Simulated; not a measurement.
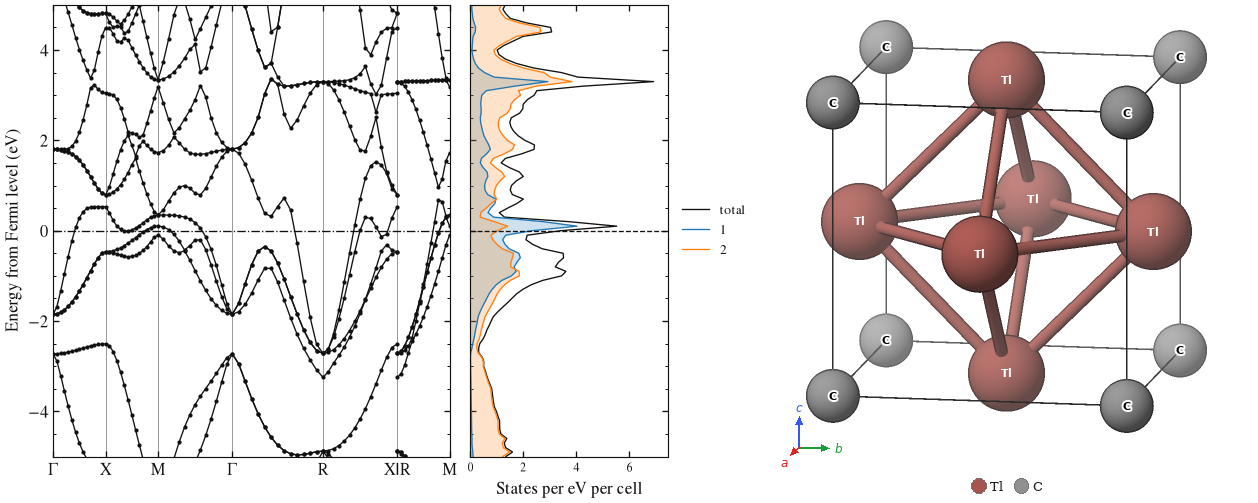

Band structure and density of states, beside the structure. Energies are counted from the Fermi level. The partial curves are projected on Löwdin-orthogonalised atomic shells.

The material is Tl₃C, space group Pm-3m (No. 221), 4 atoms in the cell.

Level of theory: DFT PBE, scalar-relativistic, plane waves, PAW, no spin polarisation, 10×10×10 k mesh, 420 eV cutoff, Gaussian smearing of 0.1 eV.

**The numbered curves are projections. Which is which? The candidates: C, Tl.**

1 is C; 2 is Tl.

**Does this material conduct, going by its bands?**

A metal: 3 bands cross the Fermi level along this path.

The structure is an invented one, so it need not be a known or stable phase. Spin-orbit coupling is left out, which matters for Tl.

The PBE single point behind this (4 atoms in its input) took 33 s of wall time on one thread of Arm Neoverse V1, with a peak memory of 0.43 GiB. The host was shared with other jobs. The program was a development build.
